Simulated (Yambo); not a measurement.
# Optical absorption of PbTe with and without excitons

PbTe, cubic, space group Fm3̄m (No. 225), with a = 6.462 Å. Yambo solved the Bethe–Salpeter equation on PBE bands, whose empty ones were raised by 0.13 eV, with 3 filled and 7 empty bands. The dashed curve leaves the interaction of electron and hole out. All lines were widened by a Gaussian of 0.42 eV.

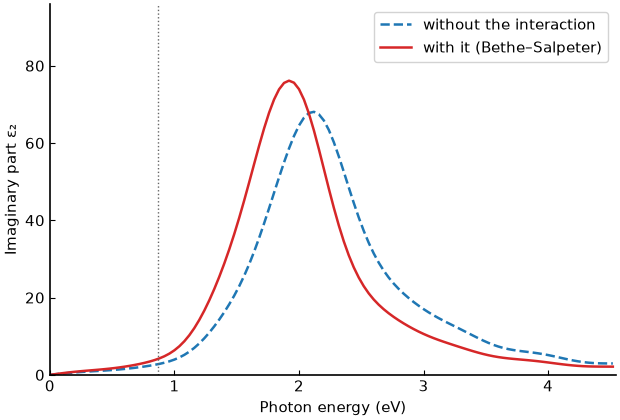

The dotted line marks the smallest vertical gap on the mesh, 0.87 eV. The interaction adds strength to the first part of the spectrum. The tallest peak lies at 1.9 eV with the interaction and at 2.1 eV without.

On a mesh of 10 × 10 × 10 k-points a binding energy isn't settled, but the trend is clear. All energies rest on the gap that was put in, which can be off by over 1 eV. Only the bands nearest the gap take part, so both curves lack strength, most of all at high energy. Spin–orbit coupling, sizeable for Pb and Te, isn't included.

Unless a measurement is named, the values are calculated.

The run (Yambo, BSE, from stored screening, PBE, TePb, 2 atoms, k-mesh 10×10×10, cutoff 88 Ry, 7 empty bands) took 9.5 min on 8 MPI ranks of Arm Neoverse V1, shared host. The earlier runs whose files it reads are not counted.
